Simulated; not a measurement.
Run report: PtHSe2, single-point calculation

- system: PtHSe2 (slab, 4 atoms in the cell)
- method: DFT, PBEsol, dispersion d3bj, plane waves, PAW, PAW set soft_1, spin-polarised

The structure derives from an entry of the Crystallography Open Database. Figures and captions count atoms from 1; the log counts them from 0 in places.

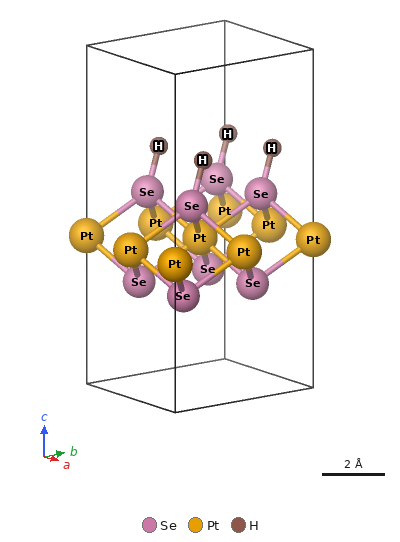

**Figure 1.** The structure as given in the input (ball-and-stick view of the 2 × 2 repeat of the cell, with the vacuum cut short, seen slightly off an axis). Near neighbours in the crystal (not all of them lie inside the picture): Se has 3 Pt at 2.52 Å; Pt has 6 Se at 2.52 Å; Se has 1 H at 1.55 Å and 3 Pt at 2.52 Å; H has 1 Se at 1.55 Å.

### Key numbers

- outcome: converged
- electrons treated: 51
- free energy: −23250.0706 eV
- Fermi energy: 0.777 eV
- gap on the k-point mesh: none (metallic)
- net moment of the cell: 0.00 μB
- integrated absolute moment: 0.00 μB
- largest force (length of the vector): 0.541 eV/Å
- hardware: 1 thread of AMD EPYC (Zen 3), 32 GiB of memory available, shared host
- wall time: 72 s
- peak memory: 0.72 GiB

### Notes

Settings chosen away from the usual ones: scf.occupations.width set to 0.025 (from 0.05); hamiltonian.xc set to pbesol (from pbe); basis.ecutwfc removed. The program warns: the PAW datasets were made with another functional; some starting moments were not kept. Spin–orbit coupling is left out, which matters for Pt.

### Input
```yaml
crystal:
  lattice:
    - [3.7070357995, 0.0, 0.0]
    - [-1.8535178998, 3.210387175, 0.0]
    - [0.0, 0.0, 18.1490807022]
  atoms:
    - { symbol: Se, position: [0.6666666667, 0.3333333333, 0.220396838] }
    - { symbol: Pt, position: [0.0, 0.0, 0.2933779643] }
    - { symbol: Se, position: [0.3333333333, 0.6666666667, 0.3663590907] }
    - { symbol: H, position: [0.3333333333, 0.8333333333, 0.4448027746], spin: 1.0 }
kpoints:
  mp_grid: { grid: [9, 9, 1] }
hamiltonian:
  xc: pbesol
  pseudopotentials: { kind: paw, paw: { folder: soft_1 } }
  dispersion: d3bj
scf:
  occupations: { method: gaussian, width: 0.025 }
output:
  forces: true
  eigenvalues: true
magnetization:
  spin_polarized: true
efield:
  axis: 3
  dipole_correction: true
  ramp_width: 0.04
```

Run as:
```bash
dft run input.yaml --threads 1 --pin off --max-ram 3072MiB --backend cpu --events-out ev --progress --plain --runs-dir out
```

### What the program printed
```
Warning: [file] the record states the generating functional pbe (its physics header spells it `PBE`), which answers neither for hamiltonian.xc's functional nor for the pbesol family's — results may be inconsistent (PPs are generated against a specific XC)
Warning: [file] the record states the generating functional pbe (its physics header spells it `PBE`), which answers neither for hamiltonian.xc's functional nor for the pbesol family's — results may be inconsistent (PPs are generated against a specific XC)
Warning: [file] the record states the generating functional pbe (its physics header spells it `PBE`), which answers neither for hamiltonian.xc's functional nor for the pbesol family's — results may be inconsistent (PPs are generated against a specific XC)
Engine: dft, x86_64-unknown-linux-gnu
Pseudopotentials: kind: paw
Pseudopotential: Se, paw, valence charge 16, recommended cutoff 420 eV (normal), [file]
Pseudopotential: Pt, paw, valence charge 18, recommended cutoff 420 eV (normal), [file]
Pseudopotential: H, paw, valence charge 1, recommended cutoff 420 eV (normal), [file]
Functional definition: PBEsol
  exchange = pbesol_x
  correlation = pbesol_c
Crystal: 4 atoms, lattice volume = 215.993 Å³
Basis set: ecut = 420 eV, 4225 PW (Γ), exchange–correlation on 50×50×250 points (8 copies of the dense FFT grid, shifted against one another)
Bands: 32, of which v1, the nominal top of the filled ones, is band 26 counted from 1 (25 counted from 0)
Symmetry: 1 space group operations
k-points: 41 of 81 (time reversal used)
Non-local potential: Se, projectors of the file, l = 0: 2, l = 1: 2, l = 2: 3, l = 3: 1
Non-local potential: Pt, projectors of the file, l = 0: 3, l = 1: 2, l = 2: 2, l = 3: 1
Non-local potential: H, projectors of the file, l = 0: 2, l = 1: 1
PAW form: soft (Blöchl's): semilocal exchange-correlation on the pseudo side does not see the compensation charge
PAW frozen core: Se, regenerated for the run's functional, and the local potential with it (the file was generated under x = pbe(κ = 0.804, μ = 0.2195149727645171), c = pbe(β = 0.06672455060314922))
PAW frozen core: Pt, regenerated for the run's functional, and the local potential with it (the file was generated under x = pbe(κ = 0.804, μ = 0.2195149727645171), c = pbe(β = 0.06672455060314922))
PAW one-centre angular grid: Se, 590 points (default); XC on 64 Gauss nodes
PAW one-centre angular grid: Pt, 590 points (default); XC on 64 Gauss nodes
PAW one-centre angular grid: H, 110 points (default); XC on 64 Gauss nodes
Initial density: superposition of atomic densities (neutral atoms: chi_scale 0, normalization atom)
Starting moments: Σ|m| = 1 μB on 1 of 4 sites
Initial wavefunctions: pseudopotential atomic-orbital guess
Functional: x = pbesol(κ = 0.804, μ = 0.12345679012345678), c = pbesol(β = 0.046)
SCF iter   1: F=—  HF=-23250.138088 eV  |F-HF|=—  |Δ(HF+E_count)|=         —  Δρ=2.41e-2 (↑1.77e-2 ↓2.41e-2)  dr2=3.30e0  dr2_m=1.94e-1  M=0.516 μB ∫|m|=0.627 μB  β_m=0.30  ethr=3.10e-3  p=-0.000 e·Å  D=-1.09e-6 V/Å  ΔV_dip=0.00 eV  dr2_dipole=1.45e-1  V_vac-E_F(+/−)=4.32/4.32 eV  ⟨swp⟩=8.8  Hψ=12856  notcnv=0
efield: sawtooth ramp at fractional position 0.8126 (placed from the atoms, in the widest stretch of the axis that holds none; the zero of the levels goes with the place), width 0.0400; the density the first Hamiltonian is built on has a dipole p = -0.000 e·Å; the dipole correction subtracts the counter field D = -1.09e-6 V/Å, which shifts the + side's vacuum level by +0.00 eV against the − side's; the planar-averaged density in the ramp window peaks in size at 7.6e-6 e/Å³
preconditioner: auto → LDOS  [metal: Δε(μ)=0.017 eV  Ē_g=9.974 eV  σ=0.025 eV  W_gap=0.38  n_scr=42 (ndim 8)  ℏωp=12.1 eV  f_vac=0.643  D(μ)=3.00/eV (n_scr^D=8)]
spin=Collinear: LDOS preconditioning applied to the charge; magnetization (m = ρ↑ − ρ↓) channel mixes plain (no charge-response kernel on spin).
SCF iter   2: F=—  HF=-23250.078955 eV  |F-HF|=—  |Δ(HF+E_count)|=   5.91e-2  Δρ=1.84e-2 (↑1.26e-2 ↓1.84e-2)  dr2=1.84e0  dr2_m=1.26e-1  M=0.482 μB ∫|m|=0.566 μB  β_m=0.30  ethr=3.10e-3  p=0.018 e·Å  D=1.53e-2 V/Å  ΔV_dip=-0.28 eV  dr2_dipole=6.55e-2  V_vac-E_F(+/−)=4.12/4.40 eV  ⟨swp⟩=2.3  Hψ=3763  notcnv=0  defer=137  κ⁻¹=1.0e0(r=1)
SCF iter   3: F=—  HF=-23249.933460 eV  |F-HF|=—  |Δ(HF+E_count)|=   1.45e-1  Δρ=1.03e-2 (↑6.73e-3 ↓1.03e-2)  dr2=3.26e-1  dr2_m=8.10e-2  M=0.480 μB ∫|m|=0.547 μB  β_m=0.30  ethr=3.10e-3  p=0.061 e·Å  D=5.14e-2 V/Å  ΔV_dip=-0.93 eV  dr2_dipole=9.11e-4  V_vac-E_F(+/−)=3.59/4.52 eV  ⟨swp⟩=2.6  Hψ=4144  notcnv=0  defer=132  κ⁻¹=9.7e-3(r=2)
SCF iter   4: F=—  HF=-23249.963721 eV  |F-HF|=—  |Δ(HF+E_count)|=   3.03e-2  Δρ=6.84e-3 (↑4.97e-3 ↓6.84e-3)  dr2=1.32e-1  dr2_m=5.35e-2  M=0.368 μB ∫|m|=0.431 μB  β_m=0.30  ethr=6.40e-4  p=0.081 e·Å  D=6.77e-2 V/Å  ΔV_dip=-1.23 eV  dr2_dipole=1.56e-3  V_vac-E_F(+/−)=3.40/4.62 eV  ⟨swp⟩=2.3  Hψ=3605  notcnv=0  defer=132  κ⁻¹=5.0e-3(r=3)
SCF iter   5: F=—  HF=-23250.004687 eV  |F-HF|=—  |Δ(HF+E_count)|=   4.10e-2  Δρ=5.24e-3 (↑4.18e-3 ↓5.24e-3)  dr2=8.43e-2  dr2_m=3.39e-2  M=0.320 μB ∫|m|=0.375 μB  β_m=0.30  ethr=2.60e-4  p=0.089 e·Å  D=7.50e-2 V/Å  ΔV_dip=-1.36 eV  dr2_dipole=4.75e-3  V_vac-E_F(+/−)=3.32/4.68 eV  ⟨swp⟩=2.0  Hψ=3044  notcnv=0  defer=136  κ⁻¹=1.0e-3(r=4)
SCF iter   6: F=—  HF=-23250.026848 eV  |F-HF|=—  |Δ(HF+E_count)|=   2.22e-2  Δρ=3.84e-3 (↑2.85e-3 ↓3.84e-3)  dr2=1.99e-2  dr2_m=2.11e-2  M=0.295 μB ∫|m|=0.341 μB  β_m=0.30  ethr=1.65e-4  p=0.092 e·Å  D=7.73e-2 V/Å  ΔV_dip=-1.40 eV  dr2_dipole=4.08e-3  V_vac-E_F(+/−)=3.38/4.79 eV  ⟨swp⟩=2.8  Hψ=3458  notcnv=0  defer=138  κ⁻¹=1.1e-4(r=5)
SCF iter   7: F=—  HF=-23250.042932 eV  |F-HF|=—  |Δ(HF+E_count)|=   1.61e-2  Δρ=3.22e-3 (↑2.17e-3 ↓3.22e-3)  dr2=1.42e-2  dr2_m=1.28e-2  M=0.284 μB ∫|m|=0.323 μB  β_m=0.30  ethr=3.90e-5  p=0.088 e·Å  D=7.36e-2 V/Å  ΔV_dip=-1.34 eV  dr2_dipole=1.95e-3  V_vac-E_F(+/−)=3.47/4.80 eV  ⟨swp⟩=2.4  Hψ=3663  notcnv=0  defer=139  κ⁻¹=5.5e-5(r=6)
SCF iter   8: F=—  HF=-23250.051195 eV  |F-HF|=—  |Δ(HF+E_count)|=   8.26e-3  Δρ=2.46e-3 (↑1.76e-3 ↓2.46e-3)  dr2=3.58e-3  dr2_m=8.30e-3  M=0.262 μB ∫|m|=0.295 μB  β_m=1.00  ethr=2.78e-5  p=0.084 e·Å  D=7.05e-2 V/Å  ΔV_dip=-1.28 eV  dr2_dipole=5.73e-4  V_vac-E_F(+/−)=3.55/4.83 eV  ⟨swp⟩=2.5  Hψ=3461  notcnv=0  defer=143
Mixer restart at iter 8: flushing history
spin-set hold released at iteration 8 (site moments contracting): the magnetisation degrees of freedom join the quasi-Newton model from the next iteration; the mixer history was flushed
SCF iter   9: F=—  HF=-23250.065877 eV  |F-HF|=—  |Δ(HF+E_count)|=   1.47e-2  Δρ=1.08e-3 (↑8.83e-4 ↓1.08e-3)  dr2=2.19e-3  dr2_m=1.46e-3  M=0.194 μB ∫|m|=0.214 μB  β_m=0.39  ethr=7.02e-6  p=0.084 e·Å  D=7.02e-2 V/Å  ΔV_dip=-1.27 eV  dr2_dipole=2.62e-4  V_vac-E_F(+/−)=3.55/4.82 eV  ⟨swp⟩=2.7  Hψ=4046  notcnv=0  defer=143
density mixer auto → msr1: a metal under ldos (density of states about μ 0.88 of a free-electron gas's, 42 screened modes)
SCF iter  10: F=—  HF=-23250.068923 eV  |F-HF|=—  |Δ(HF+E_count)|=   3.05e-3  Δρ=7.44e-4 (↑7.44e-4 ↓4.81e-4)  dr2=9.85e-4  dr2_m=6.20e-4  M=0.146 μB ∫|m|=0.156 μB  β_m=0.69  ethr=4.30e-6  p=0.083 e·Å  D=6.98e-2 V/Å  ΔV_dip=-1.27 eV  dr2_dipole=9.93e-5  V_vac-E_F(+/−)=3.55/4.82 eV  ⟨swp⟩=2.0  Hψ=3882  notcnv=0  defer=143
SCF iter  11: F=—  HF=-23250.070358 eV  |F-HF|=—  |Δ(HF+E_count)|=   1.44e-3  Δρ=3.34e-4 (↑3.34e-4 ↓2.33e-4)  dr2=1.87e-4  dr2_m=1.30e-4  M=0.098 μB ∫|m|=0.103 μB  β_m=0.73  ethr=1.93e-6  p=0.083 e·Å  D=6.93e-2 V/Å  ΔV_dip=-1.26 eV  dr2_dipole=1.31e-5  V_vac-E_F(+/−)=3.57/4.83 eV  ⟨swp⟩=2.1  Hψ=3890  notcnv=0  defer=143
SCF iter  12: F=—  HF=-23250.070514 eV  |F-HF|=—  |Δ(HF+E_count)|=   1.56e-4  Δρ=1.47e-4 (↑1.47e-4 ↓1.32e-4)  dr2=1.45e-5  dr2_m=3.64e-5  M=0.068 μB ∫|m|=0.071 μB  β_m=0.87  ethr=3.66e-7  p=0.082 e·Å  D=6.91e-2 V/Å  ΔV_dip=-1.25 eV  dr2_dipole=2.31e-6  V_vac-E_F(+/−)=3.58/4.83 eV  ⟨swp⟩=2.0  Hψ=4755  notcnv=0  defer=143
SCF iter  13: F=—  HF=-23250.070592 eV  |F-HF|=—  |Δ(HF+E_count)|=   7.84e-5  Δρ=8.13e-5 (↑6.37e-5 ↓8.13e-5)  dr2=6.54e-6  dr2_m=9.00e-6  M=0.043 μB ∫|m|=0.045 μB  β_m=0.92  ethr=2.84e-8  p=0.082 e·Å  D=6.89e-2 V/Å  ΔV_dip=-1.25 eV  dr2_dipole=8.94e-8  V_vac-E_F(+/−)=3.59/4.84 eV  ⟨swp⟩=2.6  Hψ=5120  notcnv=0  defer=144
SCF iter  14: F=—  HF=-23250.070612 eV  |F-HF|=—  |Δ(HF+E_count)|=   1.97e-5  Δρ=5.03e-5 (↑3.98e-5 ↓5.03e-5)  dr2=6.92e-6  dr2_m=3.53e-6  M=0.032 μB ∫|m|=0.033 μB  β_m=0.96  ethr=1.28e-8  p=0.082 e·Å  D=6.88e-2 V/Å  ΔV_dip=-1.25 eV  dr2_dipole=6.90e-7  V_vac-E_F(+/−)=3.59/4.84 eV  ⟨swp⟩=2.0  Hψ=4706  notcnv=0  defer=144
SCF iter  15: F=—  HF=-23250.070617 eV  |F-HF|=—  |Δ(HF+E_count)|=   5.08e-6  Δρ=4.13e-5 (↑3.10e-5 ↓4.13e-5)  dr2=2.54e-6  dr2_m=2.40e-6  M=0.027 μB ∫|m|=0.028 μB  β_m=0.98  ethr=1.28e-8  p=0.082 e·Å  D=6.88e-2 V/Å  ΔV_dip=-1.25 eV  dr2_dipole=4.16e-7  V_vac-E_F(+/−)=3.59/4.84 eV  ⟨swp⟩=2.0  Hψ=3348  notcnv=0  defer=144
SCF iter  16: F=—  HF=-23250.070628 eV  |F-HF|=—  |Δ(HF+E_count)|=   1.07e-5  Δρ=2.27e-5 (↑1.88e-5 ↓2.27e-5)  dr2=2.32e-6  dr2_m=5.84e-7  M=0.014 μB ∫|m|=0.015 μB  β_m=0.85  ethr=4.99e-9  p=0.082 e·Å  D=6.89e-2 V/Å  ΔV_dip=-1.25 eV  dr2_dipole=1.02e-7  V_vac-E_F(+/−)=3.59/4.84 eV  ⟨swp⟩=2.9  Hψ=4789  notcnv=0  defer=144
SCF iter  17: F=—  HF=-23250.070630 eV  |F-HF|=—  |Δ(HF+E_count)|=   2.60e-6  Δρ=1.01e-5 (↑5.88e-6 ↓1.01e-5)  dr2=2.29e-7  dr2_m=9.66e-8  M=0.006 μB ∫|m|=0.006 μB  β_m=0.83  ethr=4.56e-9  p=0.082 e·Å  D=6.89e-2 V/Å  ΔV_dip=-1.25 eV  dr2_dipole=2.12e-8  V_vac-E_F(+/−)=3.58/4.84 eV  ⟨swp⟩=2.0  Hψ=4578  notcnv=0  defer=144
SCF iter  18: F=—  HF=-23250.070631 eV  |F-HF|=—  |Δ(HF+E_count)|=   5.51e-7  Δρ=3.18e-6 (↑2.09e-6 ↓3.18e-6)  dr2=5.62e-8  dr2_m=5.73e-9  M=0.001 μB ∫|m|=0.001 μB  β_m=0.90  ethr=1.96e-10  p=0.082 e·Å  D=6.89e-2 V/Å  ΔV_dip=-1.25 eV  dr2_dipole=1.35e-9  V_vac-E_F(+/−)=3.58/4.84 eV  ⟨swp⟩=14.5  Hψ=13608  notcnv=0
SCF iter  19: F=—  HF=-23250.070631 eV  |F-HF|=—  |Δ(HF+E_count)|=   5.84e-8  Δρ=1.33e-6 (↑1.33e-6 ↓1.32e-6)  dr2=2.31e-8  dr2_m=1.42e-10  M=0.000 μB ∫|m|=0.000 μB  β_m=0.94  ethr=1.10e-10  p=0.082 e·Å  D=6.89e-2 V/Å  ΔV_dip=-1.25 eV  dr2_dipole=8.74e-10  V_vac-E_F(+/−)=3.58/4.84 eV  ⟨swp⟩=6.0  Hψ=10707  notcnv=0
SCF iter  20: F=-23250.070631 eV  HF=-23250.070631 eV  |F-HF|=7.35e-9  |Δ(HF+E_count)|=   2.80e-8  Δρ=7.20e-7 (↑7.20e-7 ↓6.61e-7)  dr2=9.62e-9  dr2_m=2.32e-11  M=-0.000 μB ∫|m|=0.000 μB  ethr=4.53e-11  p=0.082 e·Å  D=6.89e-2 V/Å  ΔV_dip=-1.25 eV  dr2_dipole=8.69e-10  V_vac-E_F(+/−)=3.58/4.84 eV  ⟨swp⟩=6.1  Hψ=8865  notcnv=0
SCF 1 converged in 20 iterations: F = -23250.070631 eV  dr2 = 9.62e-9
  greatest PAW one-centre occupation: 1.000 electrons in one spin orbital (limit 2), on the Pt atom at site 1 (counted from 0), in its partial waves of l = 0
```

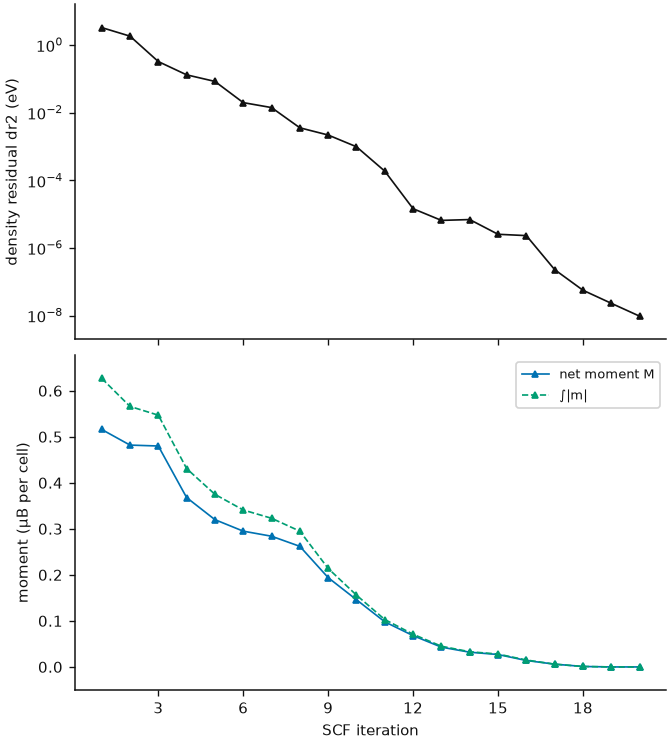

**Figure 2.** Convergence of the self-consistent field: density residual dr2 and magnetic moment against the SCF iteration. The residual falls almost steadily, with no more than small rises. The net moment goes from 0.5 to 0.0 μB per cell, and ∫|m| falls to zero.

```
WARN: the starting moments were not kept: the SCF closed with an absolute magnetisation of 7.9e-5 μB, where they sum to 1 μB in size (1 site). That is at most 0.1 of that sum. Measured as dr2_m measures the in/out step, that magnetisation stands 1.0e-9 eV from none, at or under the dr2_threshold of 1.0e-7 eV: it is no larger than a step whose dr2_m would equal this threshold. The system may hold no moment; this SCF shows only that its start led to no more than that. To try another start: raise the starting moments (crystal.atoms[].spin, magnetization.per_species, magnetization.initial_magnetization, or on a non-collinear deck that types none of these the spinor_matrix: blocks that start its atoms; where the total moment is fixed, keep their sum and leave initial_magnetization as it is; typed ones take the place of any that the run laid by itself, positive ones on a crystal's lanthanoids without a Hubbard term where scf.initial_density.shell_occupations: [] is typed) or, if the notice of its spin-set hold's release reads "site moments contracting" or "site moments show no strong build", lengthen the hold (scf.mixing.spin_hold: { on: { confirm: 4 } }). Each may lead to a state that holds a moment. A second SCF, from the converged charge density, with the starting moments and any scf.initial_density.shell_occupations laid on it anew, would have followed, and was not run: the deck does not ask for one (magnetization.retry_lost_moments is false, the default). To let it run, set magnetization.retry_lost_moments: true and run the deck again, where that key's refused combinations let it; where memory then withholds it, that run's warning says so.
SCF converged after 20 iterations
Magnetization: -0.0001 μB (25.5000 up, 25.5000 down)
Absolute magnetization: 0.0001 μB (∫|ρ↑−ρ↓|, with the PAW one-centre terms)
Spin contamination: 0.0000 ħ² per cell (⟨S²⟩ above its minimum at these occupations)
Per-site moments (μB) at R_I (Å): [(-1.5208467968350163e-5, 1.0382479916524838), (-2.94566846306309e-5, 1.0382479916524838), (-1.848002179809948e-6, 0.6401851526463549), (-3.487496089931657e-6, 0.6401851526463549)]
Free energy (F): -23250.070631 eV
Harris-Foulkes:  -23250.070631 eV  (|F-HF|=7.35e-9)
Internal energy: -23250.069322 eV  (E = F + TS)
E sigma→0 (E₀):  -23250.069977 eV
Entropy (-TS):   -0.001309 eV (-0.327 meV/atom)
Fermi energy:    0.776868 eV
Dipole field:    D = 0.068889 V/Å  (p = 0.082230 e·Å, saw-weighted, corrected)
Work function:   Φ+ = 3.5846 eV   Φ− = 4.8350 eV
Levels:          The Fermi level and band energies are counted from a zero that moves with the ramp; work functions are not
--- Per-component energies (eV) ---
  E_band       = -1592.216307
  E_kinetic    = 831.853927
  E_local      = -42500.863656  (includes V_loc(G=0)·N_el)
  E_nonlocal   = -496.080234
  E_hartree    = 20866.905235
  E_xc         = -408.099645
  E_vxc        = -461.867086  (∫ρ·V_xc dr)
  E_paw        = -13520.196585  (= ΣΔE_a)
  E_vpaw       = -701.380858  (= ΣTr[D̂ρ^β])
  E_aug_tail   = -0.000447  (compensation charges beyond the density's cutoff)
  E_efield     = 0.002832  (sawtooth field / dipole correction)
  E_vefield    = 2.317287  (∫n·V_field dr)
  E_ewald      = 11974.854522
  E_disp       = -0.749206  (pairwise vdW)
  E_core_change = 2.303935  (= ΣΔE_core)
  E_smearing   = -0.001309  (= −TS)
  E_closure    = 0.000000  (closes the sum)
  Σ components = -23250.070631   (vs F -23250.070631, Δ=0.00e0)
--- Forces (eV/Å), atoms counted from 1 ---
  atom   1  Se     0.02179691    -0.34531099     0.06350154
  atom   2  Pt     0.07774861    -0.33905986    -0.00822616
  atom   3  Se    -0.16840161     0.51349116    -0.01732920
  atom   4  H      0.06883061     0.17087630    -0.03797009
  max |Σ_I F_I| component: 2.55e-5 eV/Å
--- Band table (eV; the first three rows and the last of 82) ---
  k-point 0 ↑: bands = ["-98.5251", "-52.7516", "-52.6793", "-52.5386", "-48.3939", "-48.3551", "-48.3451", "-48.2418", "-48.2401", "-47.6912", "-47.6904", "-47.6433", "-47.6353", "-47.6203", "-14.8868", "-13.0578", "-6.8504", "-5.4223", "-5.3443", "-3.3957", "-3.0385", "-3.0234", "-1.3192", "-0.6611", "-0.5829", "2.0627", "2.4935", "2.6813", "4.3230", "4.5168", "5.0008", "6.2312"]
  k-point 1 ↑: bands = ["-98.5251", "-52.7520", "-52.6798", "-52.5393", "-48.3939", "-48.3551", "-48.3451", "-48.2418", "-48.2401", "-47.6912", "-47.6904", "-47.6433", "-47.6352", "-47.6202", "-14.7729", "-13.0367", "-6.8120", "-5.3905", "-5.3381", "-3.4158", "-3.1669", "-3.0882", "-1.7212", "-0.6275", "-0.5533", "1.5976", "2.2397", "2.7990", "4.6049", "4.9892", "5.2695", "6.4010"]
  k-point 2 ↑: bands = ["-98.5250", "-52.7531", "-52.6809", "-52.5410", "-48.3939", "-48.3551", "-48.3451", "-48.2417", "-48.2401", "-47.6911", "-47.6904", "-47.6434", "-47.6352", "-47.6201", "-14.4695", "-12.9745", "-6.7276", "-5.3999", "-5.1662", "-4.1338", "-3.3113", "-2.9699", "-2.0992", "-0.7238", "-0.7087", "0.6791", "2.0251", "3.2758", "4.6828", "5.4320", "5.7693", "6.6208"]
  k-point 40 ↓: bands = ["-98.5250", "-52.7560", "-52.6848", "-52.5407", "-48.3937", "-48.3552", "-48.3450", "-48.2418", "-48.2398", "-47.6912", "-47.6902", "-47.6433", "-47.6352", "-47.6200", "-13.9297", "-12.7915", "-6.5928", "-5.8941", "-4.9534", "-4.3444", "-3.6421", "-2.9353", "-2.3402", "-1.9561", "-1.4034", "0.7720", "1.8215", "3.7864", "4.5350", "6.1990", "6.8031", "7.2656"]
```

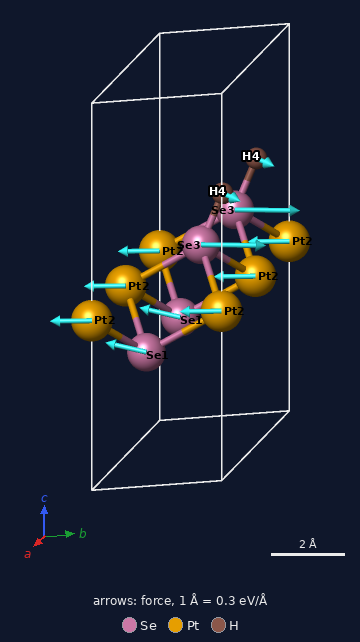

**Figure 3.** Forces on the atoms as teal arrows (ball-and-stick view of the 2 × 1 repeat of the cell, with the vacuum cut short, seen slightly off an axis; atoms are numbered from 1 in the order of the input). The largest act on Se3 (0.54 eV/Å); Se1 (0.35 eV/Å); Pt2 (0.35 eV/Å); H4 (0.19 eV/Å). The geometry is not a stationary point of this energy.
